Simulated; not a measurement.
# Relaxation around Si on the S site in MgS

Si on the S site in MgS, a crystal with space group Fm3̄m: charge state −1, in a supercell of 54 atoms whose total spin moment was set to 1 μB. The atoms were relaxed with PBEsol.

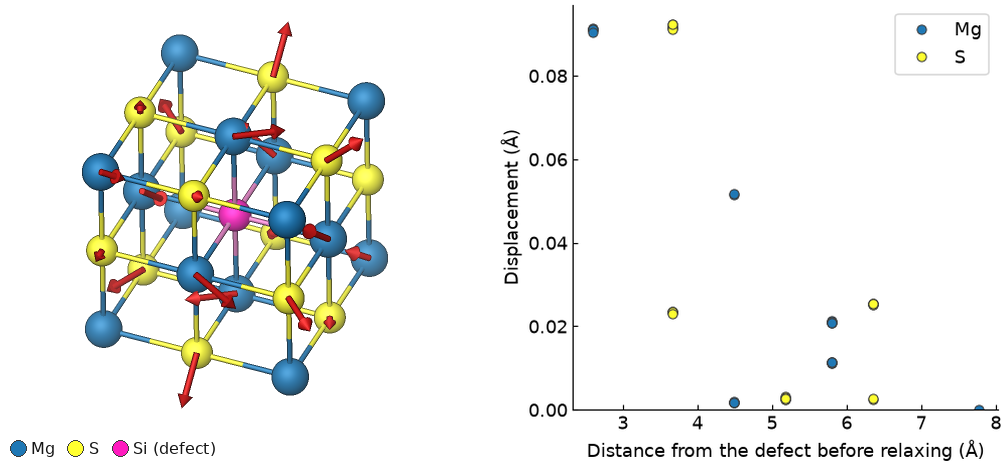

Left: the surroundings of the defect before relaxing, with arrows 16 times as long as the displacements. Right: how far each other atom moves.

The nearest neighbours of the Si atom are six Mg. Their distance from it shrinks from 2.59 to 2.58 Å on average. Most of their motion is sideways. The largest displacement of another atom is 0.09 Å; beyond 5.5 Å, half the shortest distance between a defect and its periodic image, no atom moves by more than 0.03 Å.

The run (relaxation of atoms, PBEsol, spin-polarised, Mg27SiS26, 54 atoms, charge -1, k-mesh 1×1×1, cutoff 420 eV) took 81 s on 4 threads of Arm Neoverse V2, shared host.
